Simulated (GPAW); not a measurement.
**FeAs2 (Lollingite): G0W0 with GPAW, start to end**

Wanted: ground state, empty states, screening and self-energy for FeAs2 (Lollingite).

Method: LDA and many-body steps on it, plane waves, in GPAW 26.7.0.

**Experimental background.**

- Gap 0.2 eV: transport gap from activated resistivity above 200 K, current along a; electrical resistivity, Arrhenius fit; bulk crystal (single crystal grown by chemical vapor transport) (“Huge Thermoelectric Power Factor: FeSb2 versus FeAs2 and RuSb2”, 2009, arxiv:0910.0784).

Report form: the programs' logs are mostly left out.

### Step 1. Starting point

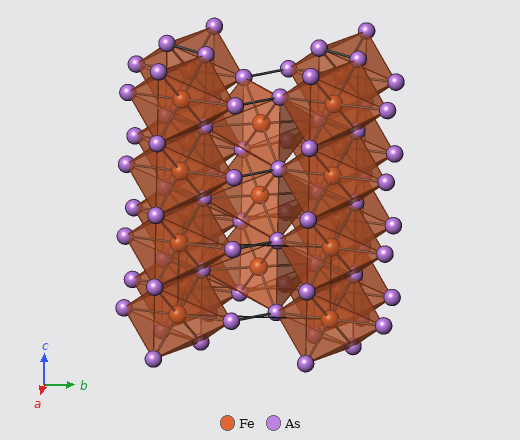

The starting structure, seen slightly off an axis (iron orange, arsenic purple). 1×1×3 cells are drawn. Some periodic images of atoms are drawn too.

The cell and positions come from the Crystallography Open Database and are kept as given unless a step says otherwise.

### Step 2. Ground state

This step: GPAW 26.7.0; DFT, LDA, plane waves, PAW.

The ground-state density comes first.

run.py

```python
import json
import numpy as np
from gpaw.mpi import world
from ase import Atoms
from gpaw import GPAW, PW, FermiDirac

atoms = Atoms(['Fe', 'Fe', 'As', 'As', 'As', 'As'],
    cell=[[5.3012000000, 0.0000000000, 0.0000000000],
      [0.0000000000, 5.9858000000, 0.0000000000],
      [0.0000000000, 0.0000000000, 2.8822000000]],
    scaled_positions=[[0.0000000000, 0.0000000000, 0.0000000000],
      [0.5000000000, 0.5000000000, 0.5000000000],
      [0.1763000000, 0.3624000000, 0.0000000000],
      [0.8237000000, 0.6376000000, 0.0000000000],
      [0.6763000000, 0.1376000000, 0.5000000000],
      [0.3237000000, 0.8624000000, 0.5000000000]],
    pbc=(True, True, True))
calc = GPAW(mode=PW(600),
    xc='LDA',
    kpts={'size': (4, 4, 8), 'gamma': True},
    occupations=FermiDirac(0.001),
    nbands=-9,
    convergence={'density': 1e-6, 'bands': -3},
    maxiter=100,
    txt='gs.txt')
atoms.calc = calc
res = {'energy': atoms.get_potential_energy()}
kpts = calc.get_ibz_k_points()
res['kpts'] = kpts
res['eigenvalues'] = [calc.get_eigenvalues(kpt=k) for k in range(len(kpts))]
res['n_electrons'] = calc.get_number_of_electrons()
calc.write('gs.gpw')

if world.rank == 0:
    with open('result.json', 'w') as f:
        json.dump(res, f, default=lambda x: x.tolist())
```

The run is started by

```bash
$ mpirun -n 4 gpaw python run.py
```

It took 36 s on 4 MPI ranks of Arm Neoverse V1, shared host; peak memory 0.81 GiB.

Numbers from this step:

| Item | Value |
| --- | --- |
| total energy | -44.10 eV |
| gap | 0.2645 eV |
| k of the valence top | 0, 0.5, 0.125 |
| k of the conduction bottom | 0, 0, 0.25 |
| least direct gap | 0.4265 eV |

The gap is indirect, with the least direct gap 0.16 eV higher.

### Step 3. Bands along the symmetry lines

The cheap functional maps the bands first; the places of the edges decide which points the dearer methods must see.

run.py

```python
import json
import numpy as np
from gpaw.mpi import world
from gpaw import GPAW

path = [[0.000000, 0.000000, 0.000000],
    [0.062500, 0.000000, 0.000000],
    [0.125000, 0.000000, 0.000000],
    [0.187500, 0.000000, 0.000000],
    [0.250000, 0.000000, 0.000000],
    [0.312500, 0.000000, 0.000000],
    [0.375000, 0.000000, 0.000000],
    [0.437500, 0.000000, 0.000000],
    [0.500000, 0.000000, 0.000000],
    [0.500000, 0.062500, 0.000000],
    [0.500000, 0.125000, 0.000000],
    [0.500000, 0.187500, 0.000000],
    [0.500000, 0.250000, 0.000000],
    [0.500000, 0.312500, 0.000000],
    [0.500000, 0.375000, 0.000000],
    [0.500000, 0.437500, 0.000000],
    [0.500000, 0.500000, 0.000000],
    [0.437500, 0.500000, 0.000000],
    [0.375000, 0.500000, 0.000000],
    [0.312500, 0.500000, 0.000000],
    [0.250000, 0.500000, 0.000000],
    [0.187500, 0.500000, 0.000000],
    [0.125000, 0.500000, 0.000000],
    [0.062500, 0.500000, 0.000000],
    [0.000000, 0.500000, 0.000000],
    [0.000000, 0.437500, 0.000000],
    [0.000000, 0.375000, 0.000000],
    [0.000000, 0.312500, 0.000000],
    [0.000000, 0.250000, 0.000000],
    [0.000000, 0.187500, 0.000000],
    [0.000000, 0.125000, 0.000000],
    [0.000000, 0.062500, 0.000000],
    [0.000000, 0.000000, 0.000000],
    [0.000000, 0.000000, 0.062500],
    [0.000000, 0.000000, 0.125000],
    [0.000000, 0.000000, 0.187500],
    [0.000000, 0.000000, 0.250000],
    [0.000000, 0.000000, 0.312500],
    [0.000000, 0.000000, 0.375000],
    [0.000000, 0.000000, 0.437500],
    [0.000000, 0.000000, 0.500000],
    [0.062500, 0.000000, 0.500000],
    [0.125000, 0.000000, 0.500000],
    [0.187500, 0.000000, 0.500000],
    [0.250000, 0.000000, 0.500000],
    [0.312500, 0.000000, 0.500000],
    [0.375000, 0.000000, 0.500000],
    [0.437500, 0.000000, 0.500000],
    [0.500000, 0.000000, 0.500000],
    [0.500000, 0.062500, 0.500000],
    [0.500000, 0.125000, 0.500000],
    [0.500000, 0.187500, 0.500000],
    [0.500000, 0.250000, 0.500000],
    [0.500000, 0.312500, 0.500000],
    [0.500000, 0.375000, 0.500000],
    [0.500000, 0.437500, 0.500000],
    [0.500000, 0.500000, 0.500000],
    [0.437500, 0.500000, 0.500000],
    [0.375000, 0.500000, 0.500000],
    [0.312500, 0.500000, 0.500000],
    [0.250000, 0.500000, 0.500000],
    [0.187500, 0.500000, 0.500000],
    [0.125000, 0.500000, 0.500000],
    [0.062500, 0.500000, 0.500000],
    [0.000000, 0.500000, 0.500000],
    [0.000000, 0.437500, 0.500000],
    [0.000000, 0.375000, 0.500000],
    [0.000000, 0.312500, 0.500000],
    [0.000000, 0.250000, 0.500000],
    [0.000000, 0.187500, 0.500000],
    [0.000000, 0.125000, 0.500000],
    [0.000000, 0.062500, 0.500000],
    [0.000000, 0.000000, 0.500000],
    [0.500000, 0.000000, 0.000000],
    [0.500000, 0.000000, 0.062500],
    [0.500000, 0.000000, 0.125000],
    [0.500000, 0.000000, 0.187500],
    [0.500000, 0.000000, 0.250000],
    [0.500000, 0.000000, 0.312500],
    [0.500000, 0.000000, 0.375000],
    [0.500000, 0.000000, 0.437500],
    [0.500000, 0.000000, 0.500000],
    [0.000000, 0.500000, 0.000000],
    [0.000000, 0.500000, 0.062500],
    [0.000000, 0.500000, 0.125000],
    [0.000000, 0.500000, 0.187500],
    [0.000000, 0.500000, 0.250000],
    [0.000000, 0.500000, 0.312500],
    [0.000000, 0.500000, 0.375000],
    [0.000000, 0.500000, 0.437500],
    [0.000000, 0.500000, 0.500000],
    [0.500000, 0.500000, 0.000000],
    [0.500000, 0.500000, 0.062500],
    [0.500000, 0.500000, 0.125000],
    [0.500000, 0.500000, 0.187500],
    [0.500000, 0.500000, 0.250000],
    [0.500000, 0.500000, 0.312500],
    [0.500000, 0.500000, 0.375000],
    [0.500000, 0.500000, 0.437500],
    [0.500000, 0.500000, 0.500000]]
calc = GPAW('gs.gpw').fixed_density(kpts=path,
    symmetry='off',
    nbands=28,
    convergence={'bands': 24},
    txt='bands.txt')
res = {}
kpts = calc.get_ibz_k_points()
res['kpts'] = kpts
res['eigenvalues'] = [calc.get_eigenvalues(kpt=k) for k in range(len(kpts))]
res['n_electrons'] = calc.get_number_of_electrons()

if world.rank == 0:
    with open('result.json', 'w') as f:
        json.dump(res, f, default=lambda x: x.tolist())
```

The run is started by

```bash
$ mpirun -n 4 gpaw python run.py
```

The job ended after 72 s (4 MPI ranks; peak memory 1 GiB; 4.8 min of CPU time).

Numbers from this step:

* gap: 0.2335 eV
* k of the valence top: 0, 0.5, 0.1875
* k of the conduction bottom: 0, 0, 0.3125
* least direct gap: 0.5751 eV

The gap is 0.234 eV, −0.031 eV from the run before at this level.

The electronic bands at the labelled points (eV, zero at the top of the highest filled band):

```
    point  band 15  band 16  band 17  band 18  band 19  band 20  band 21  band 22
        Γ    -0.56    -0.21    -0.16    -0.07     1.61     2.47     4.21     4.72
        X    -0.59    -0.59    -0.16    -0.16     3.16     3.16     3.60     3.60
        S    -1.05    -1.05    -0.11    -0.11     1.33     1.33     4.33     4.33
        Y    -0.24    -0.24    -0.20    -0.20     2.40     2.40     2.92     2.92
        Γ    -0.56    -0.21    -0.16    -0.07     1.61     2.47     4.21     4.72
        Z    -0.93    -0.93    -0.33    -0.33     0.52     0.52     1.86     1.86
        U    -0.91    -0.91    -0.45    -0.45     0.78     0.78     1.76     1.76
        R    -0.80    -0.80    -0.04    -0.04     0.55     0.55     2.44     2.44
        T    -0.94    -0.94    -0.40    -0.40     0.49     0.49     0.86     0.86
        Z    -0.93    -0.93    -0.33    -0.33     0.52     0.52     1.86     1.86
jump to X    -0.59    -0.59    -0.16    -0.16     3.16     3.16     3.60     3.60
        U    -0.91    -0.91    -0.45    -0.45     0.78     0.78     1.76     1.76
jump to Y    -0.24    -0.24    -0.20    -0.20     2.40     2.40     2.92     2.92
        T    -0.94    -0.94    -0.40    -0.40     0.49     0.49     0.86     0.86
jump to S    -1.05    -1.05    -0.11    -0.11     1.33     1.33     4.33     4.33
        R    -0.80    -0.80    -0.04    -0.04     0.55     0.55     2.44     2.44
```

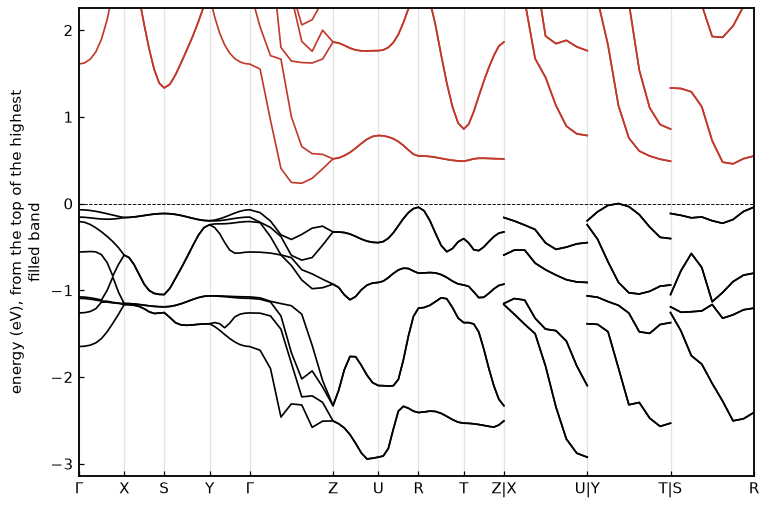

Electronic bands along the path; lines of filled and empty bands in two colours.

### Step 4. Empty states on the mesh, 4×4×6 mesh, 118 bands

The sums over transitions need many empty states on a uniform mesh; this step solves for them.

run.py

```python
import json
import numpy as np
from gpaw.mpi import world
from gpaw import GPAW

calc = GPAW('gs.gpw').fixed_density(kpts={'size': (4, 4, 6), 'gamma': True},
    nbands=137,
    convergence={'bands': 118},
    txt='nscf.txt')
calc.write('full.gpw', mode='all')
res = {}
kpts = calc.get_ibz_k_points()
res['kpts'] = kpts
res['eigenvalues'] = [calc.get_eigenvalues(kpt=k) for k in range(len(kpts))]
res['n_electrons'] = calc.get_number_of_electrons()

if world.rank == 0:
    with open('result.json', 'w') as f:
        json.dump(res, f, default=lambda x: x.tolist())
```

The run is started by

```bash
$ mpirun -n 4 gpaw python run.py
```

Run time: 2.8 min. Hardware: 4 MPI ranks; peak memory 1.1 GiB.

Numbers from this step:

```
gap                                                           : 0.2474 eV
k of the valence top                                          : 0, 0.5, 0.1667
k of the conduction bottom                                    : 0, 0, 0.3333
least direct gap                                              : 0.4546 eV
k points computed                                             : 40
lowest point of the top converged band, above the valence top : 47.45 eV
```

On this mesh the gap is 0.247 eV.

### Step 5. Screening and self-energy, 4×4×6 mesh, 108 bands, screening to 65 eV

G0W0 replaces the xc potential by the self-energy, built once from these orbitals. Only a window of levels is corrected, while the sums run over the empty bands that the input names.

This step: G0W0 on LDA, plane waves, PAW.

run.py

```python
import json
import numpy as np
from gpaw.mpi import world
from gpaw.response.g0w0 import G0W0

gw = G0W0('full.gpw',
    filename='gw',
    kpts=[0, 2, 6, 9],
    bands=(16, 20),
    ecut=65,
    nbands=108,
    integrate_gamma='WS',
    ppa=True)
gw.calculate()
res = {mode: {k: v for k, v in r.items() if k != 'sigma_eskwn'}
       for mode, r in gw.all_results.items()}

if world.rank == 0:
    with open('result.json', 'w') as f:
        json.dump(res, f, default=lambda x: x.tolist())
```

The run is started by

```bash
$ mpirun -n 4 gpaw python run.py
```

The job ended after 7.4 min (4 MPI ranks; peak memory 2 GiB; 29 min of CPU time).

Numbers from this step:

- G0W0 gap on the mesh: 0.6149 eV
- least direct G0W0 gap on the computed points: 0.7394 eV
- Z at the valence top: 0.7094
- Z at the conduction bottom: 0.6940
- starting gap on the mesh: 0.2474 eV
- k of the valence top: 0, 0.5, 0.1667
- k of the conduction bottom: 0, 0, 0.3333

The gap on the mesh goes from 0.25 eV to 0.61 eV, a correction of +0.37 eV.

Limits: finite bands, cutoff and mesh; no spin polarisation; d states lean on the start; no spin-orbit coupling; coarse k mesh. v1 is the top filled band, c1 the lowest empty one. The levels before and after the correction (eV, zero at the valence-band top of each column):

```
           conduction bottom  valence top
Kohn-Sham               0.25         0.00
     G0W0               0.61         0.00
```

```
                         level  energy (eV)
Kohn-Sham       (0 0 0.333) v2       -0.653
Kohn-Sham       (0 0 0.333) v1       -0.329
Kohn-Sham       (0 0 0.333) c1        0.247
Kohn-Sham       (0 0 0.333) c2        0.613
Kohn-Sham  (0 0.5 0.167) v2-v1        0.000
Kohn-Sham  (0 0.5 0.167) c1-c2        1.331
     G0W0       (0 0 0.333) v2       -0.613
     G0W0       (0 0 0.333) v1       -0.125
     G0W0       (0 0 0.333) c1        0.615
     G0W0       (0 0 0.333) c2        0.899
     G0W0  (0 0.5 0.167) v2-v1        0.000
     G0W0  (0 0.5 0.167) c1-c2        1.496
```

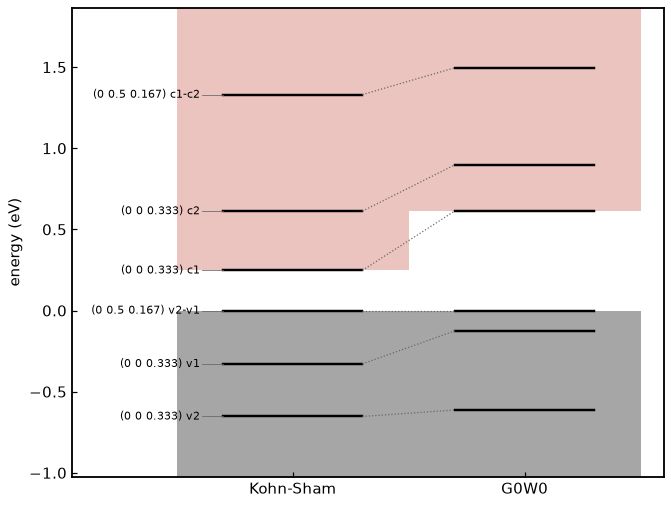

Levels before and after the correction. Shaded: valence and conduction bands.

### Step 6. Where the time went

Times are wall times on 4 MPI ranks of Arm Neoverse V1, shared host, good to a factor of about two.

```
                          step     time  share  memory (GiB)
                  ground state     36 s    5 %          0.81
bands along the symmetry lines     72 s   10 %             1
      empty states on the mesh  2.8 min   24 %           1.1
     screening and self-energy  7.4 min   61 %           2.0
```

### Step 7. Summary of results

| Item | Value |
| --- | --- |
| LDA gap | 0.23 eV, indirect |
| G0W0 gap on the mesh | 0.61 eV |
| GW settings | 4×4×6 mesh, 108 bands, screening to 65 eV, Godby-Needs plasmon pole |
| known limits | not at the basis limit; no spin polarisation; d states lean on the start; no spin-orbit coupling; coarse k mesh |

**Reading.** G0W0 moves the gap on the mesh from 0.25 eV to 0.61 eV (+0.37 eV), with Z of 0.71 and 0.69 at the edges. The dearest step here is «screening and self-energy». Against experiment, by G0W0@LDA: the gap of 0.60 eV lies +0.40 eV from the measured 0.2 eV (transport, 2009). The calculation has static nuclei and no excitons; a measured gap holds zero-point and thermal motion, which mostly lowers it. Bands and cutoff are finite, so the gap is not at the basis limit. The miss can reach some tenths of an eV and take either sign; the mesh is an error of its own. These stock PAW sets were not made for GW; the filled d or f shell of As lies in the frozen core, which bears on start and correction. The 4×4×6 mesh is coarse for this cell, which bears on the long-range parts of exchange and screening. The runs have no spin polarisation. For a closed low-spin shell that is the natural state; where a d or f shell is open it is a constraint, and the gap is then not the crystal's own. With d states at the gap, one-shot GW leans hard on its start. The many-body steps are scalar-relativistic: spin-orbit coupling is not in them.

[Paths, hosts, dates, memory and timing lines, banners, echoed tables and standing remarks are left out of the program output.]

[Logs are printed without paths, hosts, clocks, repeated set-up lines and the standing remarks that a program may print on its own settings, such as how far it seeks lower states.]

[Runs of the session that timed out or met a known fault of the program may be left out.]

[Hosts, paths, dates, database ids (printed as entryN), source tags and the programs' standing remarks are cut or masked in the printed files.]
